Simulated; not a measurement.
# Atoms in KWCl₆

KWCl₆ in the monoclinic space group C2/c, with a = 11.311 Å, b = 5.935 Å, c = 11.445 Å and β = 102.0°. This is the relaxed structure, by PBEsol with D3(BJ) dispersion.

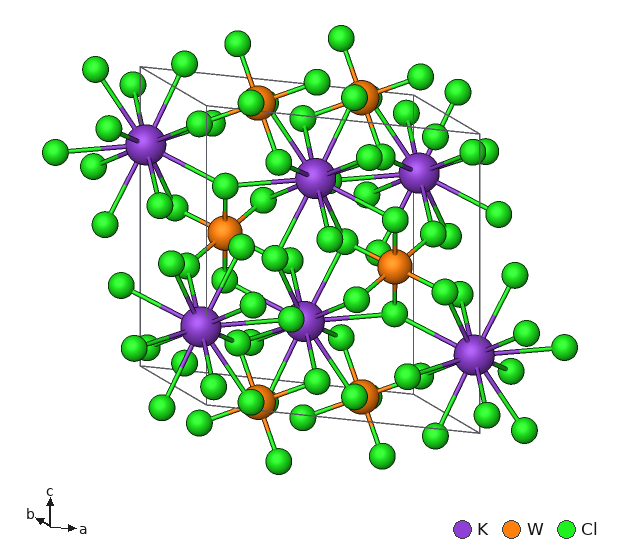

The frame is the conventional cell. Atoms beyond the cell are drawn where they complete the neighbours of those inside.

Around each K lie twelve Cl, at the corners of an anticuboctahedron, 3.31–3.46 Å away. Around each W lie six Cl, at the corners of a regular octahedron, 2.31 Å away. No two WCl₆ octahedra have an atom in common. Each Cl is bound to two K and one W. Taken together, the bonds run through the whole crystal in three dimensions.

The conventional cell holds 4 formula units in 751.6 Å³, which makes a density of 3.85 g/cm³. The structure is taken as given: this run doesn't tell whether it is the form that the compound takes at room conditions.

The run (cell relaxation, PBEsol+D3(BJ), KWCl6, 16 atoms, k-mesh 6×6×4, cutoff 420 eV) took 2.9 min on 8 threads of Intel Xeon at 2.70GHz, shared host.
